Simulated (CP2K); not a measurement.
# C3H8 (propane) at B3LYP/def2-SVP

Aim: the energy change on altering one bond length of C3H8 (propane) at B3LYP/def2-SVP, from 2 runs. 

Program for the calculation: CP2K 2026.2.

**What was measured.**

NIST CCCBDB quotes, for the gas: dipole moment 0.08 D.

The results are compared with them further down.

### Step 1. The molecule

The species is C3H8 (11 atoms), meant as a singlet with charge 0. As SMILES, `CCC`. The coordinates come from a PBE0-D4/def2-TZVP relaxation.

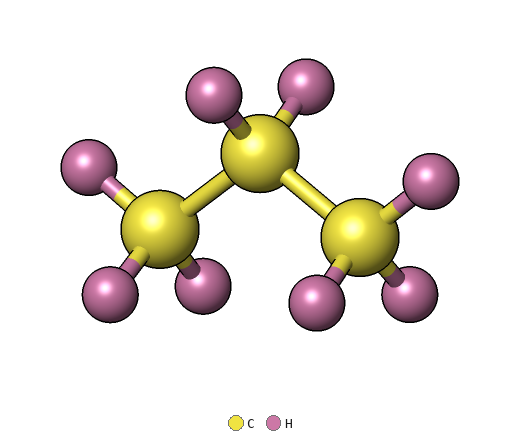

The structure, seen from a chosen angle (carbon yellow, hydrogen pink).

### Step 2. A single-point energy at B3LYP/def2-SVP

The input, run.inp:

```
&GLOBAL
 PROJECT run
 RUN_TYPE ENERGY
 PRINT_LEVEL MEDIUM
&END GLOBAL

&FORCE_EVAL
 METHOD Quickstep
 &DFT
  BASIS_SET_FILE_NAME ./def2_svp.basis
  POTENTIAL_FILE_NAME POTENTIAL
  CHARGE 0
  MULTIPLICITY 1
  &QS
   METHOD GAPW
   EPS_DEFAULT 1.0E-10
  &END QS
  &MGRID
   CUTOFF 280
   REL_CUTOFF 50
   NGRIDS 4
  &END MGRID
  &POISSON
   PERIODIC NONE
   POISSON_SOLVER MULTIPOLE
  &END POISSON
  &SCF
   SCF_GUESS ATOMIC
   EPS_SCF 1.0E-07
   MAX_SCF 80
   ADDED_MOS 5
   &DIAGONALIZATION
    ALGORITHM STANDARD
   &END DIAGONALIZATION
   &MIXING
    METHOD DIRECT_P_MIXING
    ALPHA 0.4
   &END MIXING
  &END SCF
  &XC
   &XC_FUNCTIONAL
    &HYB_GGA_XC_B3LYP
    &END HYB_GGA_XC_B3LYP
   &END XC_FUNCTIONAL
   &HF
    FRACTION 0.2
    &SCREENING
     EPS_SCHWARZ 1.0E-10
     SCREEN_ON_INITIAL_P F
    &END SCREENING
    &INTERACTION_POTENTIAL
     POTENTIAL_TYPE COULOMB
    &END INTERACTION_POTENTIAL
    &MEMORY
     MAX_MEMORY 1050
    &END MEMORY
   &END HF
  &END XC
  &PRINT
   &MOMENTS
    PERIODIC F
    REFERENCE COM
    MAX_MOMENT 1
   &END MOMENTS
   &MO ON
    ENERGIES T
    OCCUPATION_NUMBERS T
    NDIGITS 6
    &EACH
     QS_SCF 0
    &END EACH
    ADD_LAST NUMERIC
   &END MO
   &LOWDIN ON
   &END LOWDIN
   &HIRSHFELD OFF
   &END HIRSHFELD
  &END PRINT
 &END DFT
 &SUBSYS
  &CELL
   ABC [angstrom] 10.3 10.2 9.6
   PERIODIC NONE
  &END CELL
  &COORD
   SCALED T
   C    0.41378641   0.58279902   0.43605208
   C    0.48257282   0.52993627   0.56429167
   C    0.58434951   0.42733824   0.52907292
   H    0.36447573   0.50420098   0.37940625
   H    0.48273786   0.62835784   0.36416667
   H    0.34104854   0.65641667   0.46331250
   H    0.52830097   0.61101471   0.62076042
   H    0.41101942   0.48779902   0.63583333
   H    0.63276699   0.39043627   0.62243750
   H    0.65895146   0.46778922   0.46030208
   H    0.54072816   0.34358333   0.47545833
  &END COORD
  &KIND C
   BASIS_SET def2-SVP
   POTENTIAL ALL
   LEBEDEV_GRID 194
   RADIAL_GRID 100
  &END KIND
  &KIND H
   BASIS_SET def2-SVP
   POTENTIAL ALL
   LEBEDEV_GRID 194
   RADIAL_GRID 100
  &END KIND
 &END SUBSYS
&END FORCE_EVAL
```

Started as:

```
$ OMP_NUM_THREADS=1 cp2k.psmp -i run.inp > run.out 2>&1
```

What it wrote:

```text
CP2K| version string:                                       CP2K version 2026.2
 CP2K| Input file name                                                   run.inp

 GLOBAL| Basis set file name                                    ./def2_svp.basis
 GLOBAL| Potential file name                                           POTENTIAL
 GLOBAL| Coordinate file name                                      __STD_INPUT__
 GLOBAL| Method name                                                        CP2K
 GLOBAL| Project name                                                        run
 GLOBAL| Run type                                                         ENERGY
 GLOBAL| FFT library                                                       FFTW3
 GLOBAL| Diagonalization library                                       ScaLAPACK
 GLOBAL| Global print level                                               MEDIUM
 GLOBAL| Total number of message passing processes                             1
 GLOBAL| Number of threads for this process                                    1
 GLOBAL| CPU model name           Intel(R) Xeon(R) Platinum 8259CL CPU @ 2.50GHz

 CELL| Volume [angstrom^3]:                                          1008.576000
 CELL| Vector a [angstrom]:      10.300     0.000     0.000   |a| =    10.300000
 CELL| Vector b [angstrom]:       0.000    10.200     0.000   |b| =    10.200000
 CELL| Vector c [angstrom]:       0.000     0.000     9.600   |c| =     9.600000
 CELL| Angle (b,c), alpha [degree]:                                    90.000000
 CELL| Angle (a,c), beta  [degree]:                                    90.000000
 CELL| Angle (a,b), gamma [degree]:                                    90.000000
 CELL| Numerically orthorhombic:                                             YES
 CELL| Periodicity                                                          NONE

 GENERATE|  Preliminary Number of Bonds generated:                             0
 GENERATE|  Achieved consistency in connectivity generation.

 PW_GRID| Information for grid number                                          1
 PW_GRID| Cutoff [a.u.]                                                     30.0
 PW_GRID| spherical cutoff:                                                   NO
 PW_GRID|   Bounds   1              0      49                Points:          50
 PW_GRID|   Bounds   2              0      49                Points:          50
 PW_GRID|   Bounds   3              0      49                Points:          50
 PW_GRID| Volume element (a.u.^3)  0.5445E-01     Volume (a.u.^3)      6806.2083
 PW_GRID| Grid span                                                    HALFSPACE

 DFT| Spin restricted Kohn-Sham (RKS) calculation                            RKS
 DFT| Multiplicity                                                             1
 DFT| Number of spin states                                                    1
 DFT| Charge                                                                   0
 DFT| Self-interaction correction (SIC)                                       NO
 DFT| Cutoffs: density                                              1.000000E-10
 DFT|          gradient                                             1.000000E-10
 DFT|          tau                                                  1.000000E-10
 DFT|          cutoff_smoothing_range                               0.000000E+00
 DFT| XC density smoothing                                                  NONE
 DFT| XC derivatives                                                          PW

 FUNCTIONAL| HYB_GGA_XC_B3LYP:
 FUNCTIONAL| {scale=1.000, spin-unpolarized}

[... 182 lines left out ...]
  Step     Update method      Time    Convergence         Total energy    Change
[... 1 line left out ...]
  Decoupling Energy:                                               0.0000002089
[... 2 lines left out ...]
  Decoupling Energy:                                              -0.0000000097
[... 1 line left out ...]
  Decoupling Energy:                                               0.0000003601
[... 1 line left out ...]
  Decoupling Energy:                                               0.0000005816
[... 1 line left out ...]
  Decoupling Energy:                                               0.0000006108
     5 P_Mix/Diag. 0.40E+00    3.0     0.06886214      -119.0898927726  2.68E-02
  Decoupling Energy:                                               0.0000005884
     6 DIIS/Diag.  0.14E-02    2.8     0.04351902      -119.0754959249  1.44E-02
  Decoupling Energy:                                               0.0000005112
     7 DIIS/Diag.  0.23E-03    2.8     0.00036187      -119.0563956646  1.91E-02
  Decoupling Energy:                                               0.0000005017
     8 DIIS/Diag.  0.12E-03    3.0     0.00008270      -119.0563958557 -1.91E-07
  Decoupling Energy:                                               0.0000005033
     9 DIIS/Diag.  0.64E-04    2.8     0.00004400      -119.0563958736 -1.79E-08
  Decoupling Energy:                                               0.0000005038
    10 DIIS/Diag.  0.16E-04    2.9     0.00001662      -119.0563958762 -2.67E-09
  Decoupling Energy:                                               0.0000005035
    11 DIIS/Diag.  0.10E-05    2.8     0.00000063      -119.0563958768 -5.53E-10
  Decoupling Energy:                                               0.0000005035
    12 DIIS/Diag.  0.69E-06    2.9     0.00000034      -119.0563958768 -9.52E-13
  Decoupling Energy:                                               0.0000005035
    13 DIIS/Diag.  0.62E-07    2.9     0.00000004      -119.0563958768 -2.56E-13

  *** SCF run converged in    13 steps ***

  Electronic density on regular grids:        -20.9697125364        5.0302874636
  Core density on regular grids:               26.0000000000        0.0000000000
  Hard and soft densities (Lebedev):          -52.2546536918      -47.2243662247
  Total Rho_soft + Rho1_hard - Rho1_soft      -26.0000000035
  Total charge density (r-space):              -0.0000000035
  Total Rho_soft + Rho0_soft (g-space):        -0.0000000767

  Overlap energy of the core charge distribution:               0.00000649823650
  Self energy of the core charge distribution:                -98.62203152810876
  Core Hamiltonian energy:                                    -17.74792012744964
  Hartree energy:                                              40.02951083954549
  Exchange-correlation energy:                                 -7.34025579691001
  Hartree-Fock Exchange energy:                                -3.67529823312369

  GAPW| Exc from hard and soft atomic rho1:                    -8.24795016462226
  GAPW| local Eh = 1 center integrals:                        -23.45245736435976

  Total energy:                                              -119.05639587679212

 MO| EIGENVALUES AND OCCUPATION NUMBERS
 MO|
 MO|  Index      Eigenvalue [a.u.]        Eigenvalue [eV]             Occupation
 MO|      1             -10.177862            -276.953714               2.000000
 MO|      2             -10.172195            -276.799500               2.000000
 MO|      3             -10.172170            -276.798815               2.000000
[... 14 lines of this table left out ...]
 MO|     18               0.137114               3.731068               0.000000
 MO| Sum:                                                              26.000000
 MO| E(Fermi):           -0.326194 a.u.         -8.876195 eV
 MO| Band gap:            0.384678 a.u.         10.467630 eV

 !-----------------------------------------------------------------------------!
                     Mulliken Population Analysis

 #  Atom  Element  Kind  Atomic population                           Net charge
       1     C        1          5.999263                              0.000737
       2     C        1          6.029067                             -0.029067
       3     C        1          5.999352                              0.000648
[... 7 lines of this table left out ...]
      11     H        2          0.996022                              0.003978
 # Total charge                             26.000000                 -0.000000

 !-----------------------------------------------------------------------------!

 LOWDIN POPULATION ANALYSIS

 #  Atom  Element  Kind  Atomic population                           Net charge
       1     C        1          6.055304                             -0.055304
       2     C        1          6.040962                             -0.040962
       3     C        1          6.055323                             -0.055323
[... 7 lines of this table left out ...]
      11     H        2          0.981261                              0.018739
 # Total charge                             26.000000                 -0.000000

 ELECTRIC/MAGNETIC MOMENTS
  Reference Point [Bohr]              9.61203100      9.88747175      9.22503159
  Charges
    Electronic=    -26.00000000    Core=    26.00000000    Total=    -0.00000000
  Dipoles are based on the traditional operator.
  Dipole moment [Debye]
    X= -0.1226184E-01 Y=  0.1816317E-01 Z=  0.5607166E-01  Total=      0.0602020

 ENERGY| Total FORCE_EVAL ( QS ) energy [hartree]           -119.056395876792124

 MEMORY| Estimated peak process memory [MiB]                                 670

 -------------------------------------------------------------------------------
 ----                             MULTIGRID INFO                            ----
 -------------------------------------------------------------------------------
 count for grid        1:           1573          cutoff [a.u.]          140.00
 count for grid        2:            737          cutoff [a.u.]           46.67
 count for grid        3:            372          cutoff [a.u.]           15.56
 count for grid        4:             12          cutoff [a.u.]            5.19
 total gridlevel count  :           2694

 -------------------------------------------------------------------------------
 -                                                                             -
 -                                T I M I N G                                  -
 -                                                                             -
 -------------------------------------------------------------------------------
 SUBROUTINE                       CALLS  ASD         SELF TIME        TOTAL TIME
                                MAXIMUM       AVERAGE  MAXIMUM  AVERAGE  MAXIMUM
 CP2K                                 1  1.0    0.027    0.027   41.189   41.189
 qs_energies                          1  2.0    0.000    0.000   40.782   40.782
 scf_env_do_scf                       1  3.0    0.000    0.000   40.503   40.503
 scf_env_do_scf_inner_loop           13  4.0    0.001    0.001   40.502   40.502
 qs_ks_update_qs_env                 13  5.0    0.000    0.000   37.779   37.779
 rebuild_ks_matrix                   13  6.0    0.000    0.000   37.777   37.777
 qs_ks_build_kohn_sham_matrix        13  7.0    0.004    0.004   37.777   37.777
 qs_vxc_create                       13  8.0    0.001    0.001   18.495   18.495
 xc_vxc_pw_create                    13  9.0    0.180    0.180   18.494   18.494
 xc_functional_eval                 299 10.0    0.003    0.003   17.168   17.168
 libxc_lda_eval                     299 11.0   17.157   17.157   17.164   17.164
 xc_rho_set_and_dset_create          13 10.0    0.133    0.133   14.615   14.615
 calculate_vxc_atom                  13  8.0    0.701    0.701    9.333    9.333
 fft_wrap_pw1pw2                    239 10.3    0.005    0.005    9.154    9.154
 fft_wrap_pw1pw2_140                158 11.7    0.265    0.265    8.809    8.809
 -------------------------------------------------------------------------------

 -------------------------------------------------------------------------------
```

Wall time 43 s (1 thread of Intel Xeon Platinum 8259CL at 2.50GHz (Skylake/Cascade Lake), shared host); peak memory 0.65 GiB.

(Continued in part 2 of 2.)
